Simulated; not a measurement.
Single-point calculation, with input and output: BN

System: BN (14 atoms in the cell).
Method: DFT, PBE, plane waves, PAW, spin-polarised.

The structure derives from a Materials Project entry.

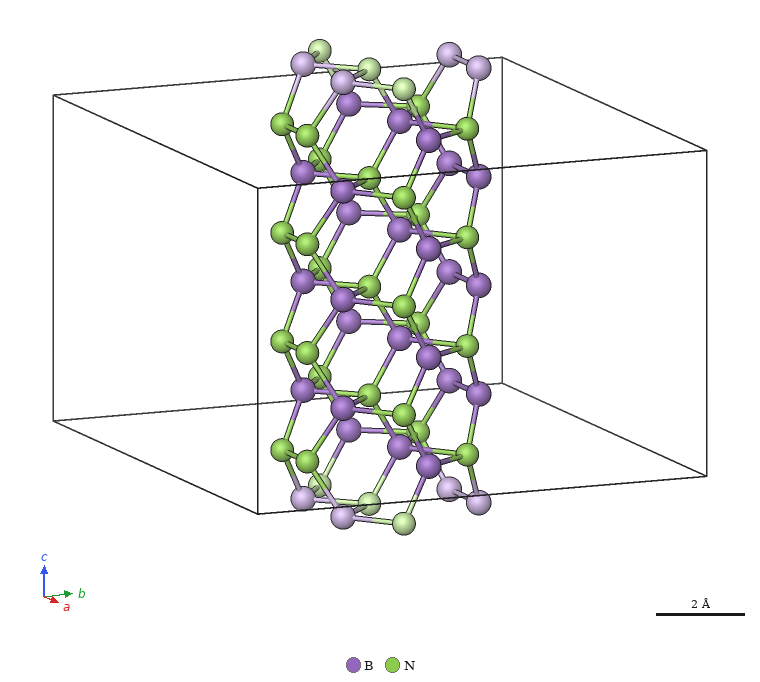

The structure (ball-and-stick view of the 3 repeat of the cell, with the vacuum cut short, seen slightly off an axis; neighbours outside the cell are drawn fainter). An atom can appear more than once, as a periodic image.

Input file:
```yaml
crystal:
  lattice:
    - [14.1, 0.0, 0.0]
    - [0.0, 13.8, 0.0]
    - [0.0, 0.0, 2.5452164651]
  atoms:
    - { symbol: B, position: [0.5, 0.5361001938, 0.0], spin: 0.3 }
    - { symbol: "N", position: [0.5, 0.4806105953, 0.5], spin: 0.3 }
    - { symbol: B, position: [0.4392738837, 0.6522669844, 0.5], spin: 0.3 }
    - { symbol: B, position: [0.4178260221, 0.3970590948, 0.5], spin: 0.3 }
    - { symbol: "N", position: [0.6015737468, 0.6135100145, 0.0], spin: 0.3 }
    - { symbol: "N", position: [0.5519732097, 0.3455406434, 0.0], spin: 0.3 }
    - { symbol: B, position: [0.5607261163, 0.6522669844, 0.5], spin: 0.3 }
    - { symbol: B, position: [0.5821739779, 0.3970590948, 0.5], spin: 0.3 }
    - { symbol: "N", position: [0.3984262532, 0.6135100145, 0.0], spin: 0.3 }
    - { symbol: "N", position: [0.4480267903, 0.3455406434, 0.0], spin: 0.3 }
    - { symbol: B, position: [0.3353955315, 0.5161071825, 0.0], spin: 0.3 }
    - { symbol: B, position: [0.6646044685, 0.5161071825, 0.0], spin: 0.3 }
    - { symbol: "N", position: [0.3263154873, 0.4671606857, 0.5], spin: 0.3 }
    - { symbol: "N", position: [0.6736845127, 0.4671606857, 0.5], spin: 0.3 }
basis:
  ecutwfc: 420
kpoints:
  mp_grid: { grid: [1, 1, 13] }
hamiltonian:
  xc: pbe
scf:
  occupations: { method: fermi_dirac, width: 0.2 }
  lower_state_search: "off"
output:
  forces: true
  eigenvalues: true
  stress: true
magnetization:
  spin_polarized: true
```

Machine: 4 threads of Intel Xeon @ 2.90GHz (Ice Lake), 192 GiB of memory available, shared host.

Run as:
```bash
dft run input.yaml --threads 4 --pin off --max-ram 11264MiB --backend cpu --events-out ev --progress --plain --runs-dir out
```

Output:
```
band count auto-derived: 49 (N_el = 56.0; filled up to band 28; 45 by the electrons, moments and atoms)
Engine: dft, x86_64-unknown-linux-gnu
Pseudopotentials: kind: paw
Pseudopotential: B, paw, valence charge 3, recommended cutoff 420 eV (normal), B.paw
Pseudopotential: N, paw, valence charge 5, recommended cutoff 420 eV (normal), N.paw
Functional definition: PBE
  parameter kappa = 0.804
  parameter beta = 0.06672455060314922
  exchange = pbe_x(kappa = kappa, mu = beta*pi^2/3)
  correlation = pbe_c(beta = beta)
Crystal: 14 atoms, lattice volume = 495.248 Å³
Basis set: ecut = 420 eV, 9701 PW (Γ), exchange–correlation on 192×192×36 points (8 copies of the dense FFT grid, shifted against one another)
Bands: 49, of which v1, the nominal top of the filled ones, is band 28 counted from 1 (27 counted from 0)
Symmetry: 4 space group operations
Space group: Pmm2 (ITA 25), of the structure as read, at distance tolerance 7.9e-5 Å
Magnetic group: BNS 25.57 (UNI 155), of the structure as read, at distance tolerance 7.9e-5 Å
k-points: 7 of 13
Non-local potential: B, projectors of the file, l = 0: 2, l = 1: 2, l = 2: 1
Non-local potential: N, projectors of the file, l = 0: 2, l = 1: 2, l = 2: 1
PAW form: soft (Blöchl's): semilocal exchange-correlation on the pseudo side does not see the compensation charge
PAW one-centre angular grid: B, 110 points (default); XC on 64 Gauss nodes
PAW one-centre angular grid: N, 110 points (default); XC on 64 Gauss nodes
Initial density: superposition of atomic densities (neutral atoms: chi_scale 0, normalization atom)
Starting moments: Σ|m| = 4.2 μB on 14 of 14 sites
Initial wavefunctions: pseudopotential atomic-orbital guess
Functional: x = pbe(κ = 0.804, μ = 0.2195149727645171), c = pbe(β = 0.06672455060314922)
SCF iter   1: F=—  HF=-3792.484271 eV  |F-HF|=—  |Δ(HF+E_count)|=         —  Δρ=4.60e-2 (↑3.37e-2 ↓4.60e-2)  dr2=3.35e1  dr2_m=6.91e-1  M=0.007 μB ∫|m|=0.097 μB  β_m=0.30  ethr=3.10e-3  ⟨swp⟩=8.7  Hψ=4423  notcnv=0  defer=13
preconditioner: auto → Resta (q_TF=auto, 1.897 Å⁻¹)  ε∞=1.5  [insulator: Δε(μ)=1.850 eV  Ē_g=17.146 eV  σ=0.200 eV  W_gap=0.98  n_scr=56 (ndim 8)  ℏωp=12.5 eV  f_vac=0.706  D(μ)=0.04/eV (n_scr^D=0)  ε∞_Penn≈1.5  vacuum switching on, ρ_ref=2.1e-2 e/Å³]
spin=Collinear: Resta preconditioning applied to the charge; magnetization (m = ρ↑ − ρ↓) channel mixes plain (no charge-response kernel on spin).
SCF iter   2: F=—  HF=-3786.083457 eV  |F-HF|=—  |Δ(HF+E_count)|=    6.40e0  Δρ=2.46e-2 (↑2.10e-2 ↓2.46e-2)  dr2=2.53e1  dr2_m=2.74e-1  M=0.392 μB ∫|m|=0.402 μB  β_m=0.30  ethr=3.10e-3  ⟨swp⟩=5.6  Hψ=1934  notcnv=0  defer=133
preconditioner: auto → LDOS  [metal: Δε(μ)=0.068 eV  Ē_g=15.768 eV  σ=0.200 eV  W_gap=0.08  n_scr=56 (ndim 8)  ℏωp=12.5 eV  f_vac=0.715  D(μ)=2.27/eV (n_scr^D=10)]
spin=Collinear: LDOS preconditioning applied to the charge; magnetization (m = ρ↑ − ρ↓) channel mixes plain (no charge-response kernel on spin).
SCF iter   3: F=—  HF=-3784.116490 eV  |F-HF|=—  |Δ(HF+E_count)|=    1.97e0  Δρ=1.59e-2 (↑1.23e-2 ↓1.59e-2)  dr2=3.75e0  dr2_m=1.37e-1  M=0.391 μB ∫|m|=0.401 μB  β_m=0.30  ethr=3.10e-3  ⟨swp⟩=5.1  Hψ=1419  notcnv=0  defer=96
SCF iter   4: F=—  HF=-3783.283841 eV  |F-HF|=—  |Δ(HF+E_count)|=   8.33e-1  Δρ=6.91e-3 (↑6.91e-3 ↓6.56e-3)  dr2=8.02e-1  dr2_m=6.94e-2  M=0.345 μB ∫|m|=0.354 μB  β_m=0.30  ethr=3.10e-3  ⟨swp⟩=4.3  Hψ=1475  notcnv=0  defer=101
SCF iter   5: F=—  HF=-3783.275006 eV  |F-HF|=—  |Δ(HF+E_count)|=   8.84e-3  Δρ=4.27e-3 (↑3.96e-3 ↓4.27e-3)  dr2=4.68e-1  dr2_m=4.05e-2  M=0.233 μB ∫|m|=0.246 μB  β_m=0.30  ethr=1.43e-3  ⟨swp⟩=3.0  Hψ=1046  notcnv=0  defer=98
SCF iter   6: F=—  HF=-3783.311453 eV  |F-HF|=—  |Δ(HF+E_count)|=   3.64e-2  Δρ=3.28e-3 (↑3.28e-3 ↓2.84e-3)  dr2=4.23e-1  dr2_m=1.81e-2  M=0.273 μB ∫|m|=0.282 μB  β_m=0.30  ethr=8.36e-4  ⟨swp⟩=3.7  Hψ=1005  notcnv=0  defer=80
SCF iter   7: F=—  HF=-3783.293133 eV  |F-HF|=—  |Δ(HF+E_count)|=   1.83e-2  Δρ=1.62e-3 (↑1.57e-3 ↓1.62e-3)  dr2=4.81e-3  dr2_m=1.02e-2  M=0.231 μB ∫|m|=0.242 μB  β_m=0.30  ethr=7.55e-4  ⟨swp⟩=1.3  Hψ=695  notcnv=0  defer=78
SCF iter   8: F=—  HF=-3783.300152 eV  |F-HF|=—  |Δ(HF+E_count)|=   7.02e-3  Δρ=1.14e-3 (↑1.14e-3 ↓1.14e-3)  dr2=2.46e-3  dr2_m=5.45e-3  M=0.215 μB ∫|m|=0.226 μB  β_m=0.30  ethr=8.59e-6  ⟨swp⟩=2.4  Hψ=1138  notcnv=0  defer=78
Mixer restart at iter 8: flushing history
spin-set hold released at iteration 8 (site moments contracting): the magnetisation degrees of freedom join the quasi-Newton model from the next iteration; the mixer history was flushed
SCF iter   9: F=—  HF=-3783.302608 eV  |F-HF|=—  |Δ(HF+E_count)|=   2.46e-3  Δρ=8.51e-4 (↑8.44e-4 ↓8.51e-4)  dr2=1.32e-3  dr2_m=3.02e-3  M=0.200 μB ∫|m|=0.211 μB  β_m=0.65  ethr=4.39e-6  ⟨swp⟩=1.0  Hψ=608  notcnv=0  defer=78
SCF iter  10: F=—  HF=-3783.306163 eV  |F-HF|=—  |Δ(HF+E_count)|=   3.56e-3  Δρ=2.47e-4 (↑2.17e-4 ↓2.47e-4)  dr2=4.93e-5  dr2_m=2.34e-4  M=0.141 μB ∫|m|=0.155 μB  β_m=0.82  ethr=2.36e-6  ⟨swp⟩=2.3  Hψ=993  notcnv=0  defer=78
SCF iter  11: F=—  HF=-3783.306919 eV  |F-HF|=—  |Δ(HF+E_count)|=   7.55e-4  Δρ=1.87e-4 (↑1.73e-4 ↓1.87e-4)  dr2=7.03e-5  dr2_m=1.34e-4  M=0.106 μB ∫|m|=0.118 μB  β_m=0.91  ethr=8.81e-8  ⟨swp⟩=3.0  Hψ=1432  notcnv=0  defer=78
SCF iter  12: F=—  HF=-3783.307309 eV  |F-HF|=—  |Δ(HF+E_count)|=   3.91e-4  Δρ=1.28e-4 (↑1.17e-4 ↓1.28e-4)  dr2=7.65e-5  dr2_m=5.17e-5  M=0.062 μB ∫|m|=0.070 μB  β_m=0.96  ethr=8.81e-8  ⟨swp⟩=3.1  Hψ=1352  notcnv=0  defer=78
SCF iter  13: F=—  HF=-3783.307417 eV  |F-HF|=—  |Δ(HF+E_count)|=   1.08e-4  Δρ=6.27e-5 (↑6.27e-5 ↓5.78e-5)  dr2=4.43e-5  dr2_m=8.18e-6  M=0.017 μB ∫|m|=0.025 μB  β_m=0.95  ethr=8.81e-8  ⟨swp⟩=3.3  Hψ=1430  notcnv=0  defer=78
SCF iter  14: F=—  HF=-3783.307441 eV  |F-HF|=—  |Δ(HF+E_count)|=   2.40e-5  Δρ=3.26e-5 (↑3.05e-5 ↓3.26e-5)  dr2=1.18e-5  dr2_m=2.49e-6  M=0.003 μB ∫|m|=0.016 μB  β_m=0.90  ethr=7.92e-8  ⟨swp⟩=2.1  Hψ=1014  notcnv=0  defer=78
SCF iter  15: F=—  HF=-3783.307450 eV  |F-HF|=—  |Δ(HF+E_count)|=   9.33e-6  Δρ=1.85e-5 (↑1.73e-5 ↓1.85e-5)  dr2=9.25e-7  dr2_m=1.23e-6  M=-0.003 μB ∫|m|=0.011 μB  β_m=0.95  ethr=2.11e-8  ⟨swp⟩=2.4  Hψ=1044  notcnv=0  defer=78
SCF iter  16: F=—  HF=-3783.307456 eV  |F-HF|=—  |Δ(HF+E_count)|=   5.64e-6  Δρ=1.32e-5 (↑1.32e-5 ↓1.22e-5)  dr2=3.75e-7  dr2_m=6.54e-7  M=-0.003 μB ∫|m|=0.008 μB  β_m=0.97  ethr=1.65e-9  ⟨swp⟩=3.4  Hψ=1366  notcnv=0  defer=78
SCF iter  17: F=—  HF=-3783.307460 eV  |F-HF|=—  |Δ(HF+E_count)|=   4.01e-6  Δρ=6.42e-6 (↑6.42e-6 ↓6.19e-6)  dr2=1.88e-7  dr2_m=1.49e-7  M=-0.001 μB ∫|m|=0.004 μB  β_m=0.99  ethr=6.70e-10  ⟨swp⟩=3.2  Hψ=1342  notcnv=0  defer=78
iter 18 did not close the SCF: its close was put off for a magnetic moment that had not settled (scf_convergence_deferred on its scf_iter line)
SCF iter  18: F=-3783.307461 eV  HF=-3783.307461 eV  |F-HF|=1.88e-7  |Δ(HF+E_count)|=   1.13e-6  Δρ=2.70e-6 (↑2.70e-6 ↓2.40e-6)  dr2=7.34e-8  dr2_m=1.83e-8  M=-0.000 μB ∫|m|=0.001 μB  β_m=0.91  ethr=1.79e-10  ⟨swp⟩=30.9  Hψ=6555  notcnv=0
iter 19 did not close the SCF: its close was put off for a magnetic moment that had not settled (scf_convergence_deferred on its scf_iter line)
SCF iter  19: F=-3783.307461 eV  HF=-3783.307461 eV  |F-HF|=2.89e-8  |Δ(HF+E_count)|=   3.06e-7  Δρ=7.18e-7 (↑7.18e-7 ↓6.34e-7)  dr2=6.35e-9  dr2_m=9.41e-10  M=-0.000 μB ∫|m|=0.000 μB  β_m=0.89  ethr=1.31e-10  ⟨swp⟩=9.6  Hψ=3652  notcnv=0
iter 20 did not close the SCF: its close was put off for a magnetic moment that had not settled (scf_convergence_deferred on its scf_iter line)
SCF iter  20: F=-3783.307461 eV  HF=-3783.307461 eV  |F-HF|=3.38e-9  |Δ(HF+E_count)|=   3.20e-8  Δρ=2.98e-7 (↑2.20e-7 ↓2.98e-7)  dr2=1.17e-9  dr2_m=1.21e-10  M=-0.000 μB ∫|m|=0.000 μB  β_m=0.84  ethr=1.13e-11  ⟨swp⟩=6.6  Hψ=2715  notcnv=0
SCF iter  21: F=-3783.307461 eV  HF=-3783.307461 eV  |F-HF|=8.60e-10  |Δ(HF+E_count)|=   3.42e-9  Δρ=1.37e-7 (↑1.37e-7 ↓1.19e-7)  dr2=2.23e-10  dr2_m=3.26e-11  M=-0.000 μB ∫|m|=0.000 μB  ethr=2.09e-12  ⟨swp⟩=3.0  Hψ=2281  notcnv=0
WARN: the starting moments were not kept: the SCF closed with an absolute magnetisation of 5.0e-5 μB, where they sum to 4.2 μB in size (14 sites). That is at most 0.1 of that sum. Measured as dr2_m measures the in/out step, that magnetisation stands 4.2e-10 eV from none, at or under the dr2_threshold of 1.0e-7 eV: it is no larger than a step whose dr2_m would equal this threshold. The system may hold no moment; this SCF shows only that its start led to no more than that. To try another start: raise the starting moments (crystal.atoms[].spin, magnetization.per_species, magnetization.initial_magnetization, or on a non-collinear deck that types none of these the spinor_matrix: blocks that start its atoms; where the total moment is fixed, keep their sum and leave initial_magnetization as it is; typed ones take the place of any that the run laid by itself, positive ones on a crystal's lanthanoids without a Hubbard term where scf.initial_density.shell_occupations: [] is typed) or, if the notice of its spin-set hold's release reads "site moments contracting" or "site moments show no strong build", lengthen the hold (scf.mixing.spin_hold: { on: { confirm: 4 } }). Each may lead to a state that holds a moment. A second SCF, from the converged charge density, with the starting moments and any scf.initial_density.shell_occupations laid on it anew, would have followed, and was not run: the deck does not ask for one (magnetization.retry_lost_moments is false, the default). To let it run, set magnetization.retry_lost_moments: true and run the deck again, where that key's refused combinations let it; where memory then withholds it, that run's warning says so.
SCF 1 converged in 21 iterations: F = -3783.307461 eV  dr2 = 2.23e-10
  greatest PAW one-centre occupation: 0.803 electrons in one spin orbital (limit 2), on the N atom at site 1 (counted from 0), in its partial waves of l = 0
```

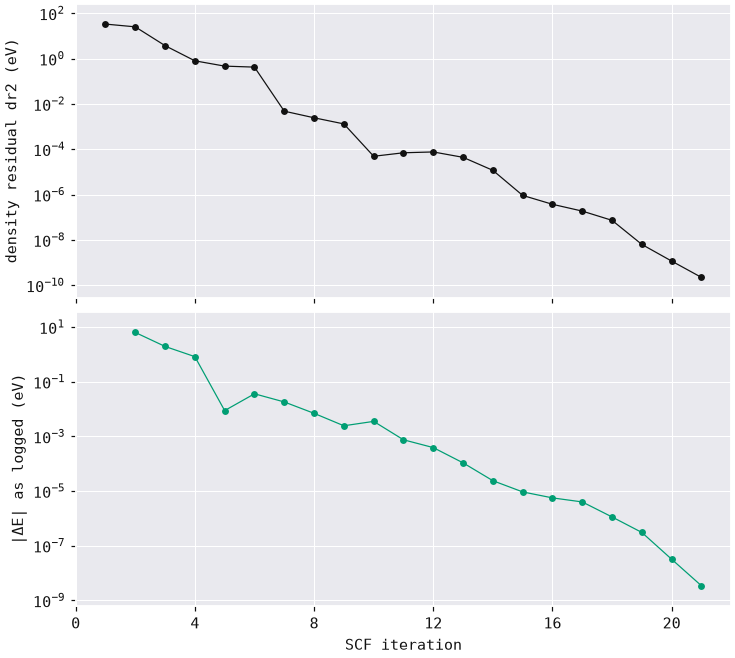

Convergence of the self-consistent field: density residual dr2 and size of the energy change against the SCF iteration. The residual falls almost steadily, with no more than small rises.

```
SCF converged after 21 iterations
Magnetization: -0.0000 μB (28.0000 up, 28.0000 down)
Absolute magnetization: 0.0001 μB (∫|ρ↑−ρ↓|, with the PAW one-centre terms)
Spin contamination: 0.0000 ħ² per cell (⟨S²⟩ above its minimum at these occupations)
Per-site moments (μB) at R_I (Å): [(1.1797113267800034e-7, 0.6126582798055418), (-2.082335588659543e-6, 0.6126582798055418), (-2.6790553100461283e-6, 0.6170029871590328), (-3.2698347720667704e-7, 0.6264461499425037), (-8.810352149963181e-8, 0.6170029871590328), (-5.803987311219837e-6, 0.60457836183525), (-2.679055310043856e-6, 0.6170029871590328), (-3.2698347721737787e-7, 0.626446149942504), (-8.810352150126652e-8, 0.6170029871590328), (-5.80398731121861e-6, 0.60457836183525), (-7.989908466209001e-8, 0.5966540498212496), (-7.989908465653335e-8, 0.5966540498212496), (1.524439653515764e-7, 0.5966540498212496), (1.524439653746403e-7, 0.5966540498212496)]
Free energy (F): -3783.307461 eV
Harris-Foulkes:  -3783.307461 eV  (|F-HF|=8.60e-10)
Internal energy: -3782.990031 eV  (E = F + TS)
E sigma→0 (E₀):  -3783.148746 eV
Entropy (-TS):   -0.317431 eV (-22.674 meV/atom)
Fermi energy:    -1.633715 eV
--- Per-component energies (eV) ---
  E_band       = -603.389257
  E_kinetic    = 1270.050941
  E_local      = -20327.024313  (includes V_loc(G=0)·N_el)
  E_nonlocal   = 401.819077
  E_hartree    = 9502.582534
  E_xc         = -643.162884
  E_vxc        = -798.339260  (∫ρ·V_xc dr)
  E_paw        = -1443.313051  (= ΣΔE_a)
  E_vpaw       = -155.061369  (= ΣTr[D̂ρ^β])
  E_aug_tail   = 0.000690  (compensation charges beyond the density's cutoff)
  E_ewald      = 7456.056974
  E_smearing   = -0.317431  (= −TS)
  E_closure    = 0.000000  (closes the sum)
  Σ components = -3783.307461   (vs F -3783.307461, Δ=0.00e0)
--- Forces (eV/Å), atoms counted from 1 ---
  atom   1  B      0.00000000     0.00962321     0.00000000
  atom   2  N      0.00000000     0.13299773     0.00000000
  atom   3  B      0.03732493     0.01856742     0.00000000
  atom   4  B     -0.04697159    -0.04362271     0.00000000
  atom   5  N      0.08168994    -0.08243393     0.00000000
  atom   6  N      0.00452596     0.01484884     0.00000000
  atom   7  B     -0.03732493     0.01856742     0.00000000
  atom   8  B      0.04697159    -0.04362271     0.00000000
  atom   9  N     -0.08168994    -0.08243393     0.00000000
  atom  10  N     -0.00452596     0.01484884     0.00000000
  atom  11  B      0.00871340     0.04461720     0.00000000
  atom  12  B     -0.00871340     0.04461720     0.00000000
  atom  13  N      0.01773370    -0.02330180     0.00000000
  atom  14  N     -0.01773370    -0.02330180     0.00000000
  max |Σ_I F_I| component: 2.91e-5 eV/Å
--- Stress (GPa, compression-positive) ---
        0.058784       0.000000       0.000000
        0.000000      -0.070839       0.000000
        0.000000       0.000000       0.004460
  P = ⅓ Tr σ = -0.0025 GPa (-0.025 kbar)
--- Band table (eV; the first three rows and the last of 14) ---
  k-point 0 ↑: bands = ["-23.5148", "-22.1397", "-21.4829", "-19.5740", "-19.4050", "-19.0367", "-15.8573", "-12.9607", "-11.6297", "-11.4771", "-10.4113", "-10.0701", "-8.8026", "-8.3626", "-7.7400", "-7.6283", "-7.3812", "-7.2405", "-6.6456", "-6.6353", "-6.4778", "-6.1104", "-5.7666", "-4.1950", "-4.1708", "-3.7110", "-3.6624", "-1.9259", "-1.0981", "0.5646", "0.9993", "1.1673", "2.0022", "2.8067", "2.8079", "3.1917", "3.4000", "3.4391", "3.7964", "3.8414", "3.9013", "4.0028", "4.4679", "4.8525", "5.0807", "5.2086", "5.4716", "5.6390", "5.6440"]
  k-point 1 ↑: bands = ["-23.4235", "-22.0601", "-21.4028", "-19.5201", "-19.3399", "-18.9763", "-15.7989", "-12.8758", "-11.5786", "-11.3884", "-10.3570", "-10.0750", "-9.2167", "-8.2981", "-8.0621", "-7.8319", "-7.6428", "-7.2676", "-6.9143", "-6.8228", "-6.5771", "-6.1203", "-6.0182", "-4.2441", "-4.0682", "-3.9014", "-3.7496", "-1.8340", "-0.9913", "0.5664", "1.0516", "1.1772", "2.1944", "2.8571", "2.9207", "3.2964", "3.3879", "3.5950", "3.8767", "3.9491", "4.0478", "4.1970", "4.6256", "4.9800", "5.3495", "5.5485", "5.5627", "5.7696", "5.7737"]
  k-point 2 ↑: bands = ["-23.1525", "-21.8270", "-21.1671", "-19.3747", "-19.1525", "-18.8006", "-15.6316", "-12.6379", "-11.4728", "-11.1353", "-10.5804", "-10.2071", "-9.5959", "-8.9969", "-8.9265", "-8.2411", "-7.7851", "-7.7066", "-7.4642", "-7.2265", "-6.7245", "-6.4426", "-5.8043", "-4.9498", "-4.0958", "-3.8713", "-3.8477", "-1.6970", "-0.8536", "0.4966", "1.1087", "1.2053", "2.5527", "3.0821", "3.1201", "3.3808", "3.5636", "3.9807", "4.1618", "4.2377", "4.4564", "4.7030", "5.0587", "5.3296", "5.5714", "5.9127", "5.9957", "6.1553", "6.1814"]
  k-point 6 ↓: bands = ["-20.6592", "-20.2236", "-19.7695", "-19.4192", "-18.1863", "-17.6074", "-14.8092", "-14.1131", "-13.2961", "-12.3414", "-12.1068", "-11.6194", "-11.5707", "-10.1164", "-9.6064", "-9.1075", "-8.6031", "-8.0803", "-7.4764", "-7.4557", "-7.4211", "-6.9391", "-6.3322", "-6.2452", "-4.7420", "-3.9616", "-2.9233", "-2.5073", "-1.8440", "-0.2650", "0.1628", "0.4360", "2.8659", "3.2047", "3.8667", "4.6661", "5.0676", "5.8699", "5.9828", "6.3503", "6.5790", "6.7605", "7.5255", "7.5896", "7.7021", "8.0950", "8.2949", "8.4339", "8.5466"]
```

Results in brief:

- outcome: converged
- electrons treated: 56
- free energy: −3783.3075 eV
- Fermi energy: −1.634 eV
- gap on the k-point mesh: none (metallic)
- net moment of the cell: 0.00 μB
- integrated absolute moment: 0.00 μB
- largest force (length of the vector): 0.133 eV/Å
- wall time: 22 s (CPU time 83 s)
- peak memory: 0.95 GiB

Settings chosen away from the usual ones: scf.occupations.method set to fermi_dirac (from gaussian); scf.occupations.width set to 0.2 (from 0.05). These settings are looser than, or depart from, a standard set-up, so the numbers are not reference values for this system. The program warns: some starting moments were not kept.
